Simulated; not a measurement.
# Magnetic order in a calculation of CoCu₂SnSe₄

CoCu₂SnSe₄, tetragonal, space group I4̄2m (No. 121). Collinear spins, LDA. Red arrows stand for moments up, blue ones for moments down; the arrows' direction in space is only a way to draw them. Other atoms are drawn small. Thin lines mark a cell that repeats in the calculation.

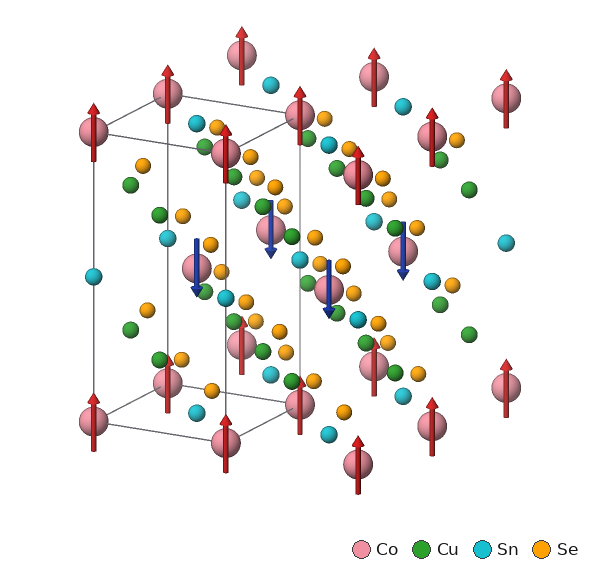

The Co atoms carry 1.91 μB each, as the program attributes them to the atoms. Counted once each, as many moments point up as down, so the order is antiferromagnetic; the picture shows some atoms more than once. Seen from any one Co atom, all four Co at 5.67 Å are parallel; all eight Co at 6.93 Å are antiparallel. Whether this order is the lowest in energy takes runs of other orders to tell.

Cost of the run (SCF, LDA, spin-polarised, CoCu2SnSe4, 16 atoms, k-mesh 4×8×8, cutoff 420 eV): 2.9 min of wall time on 4 threads of Arm Neoverse V2, shared host.
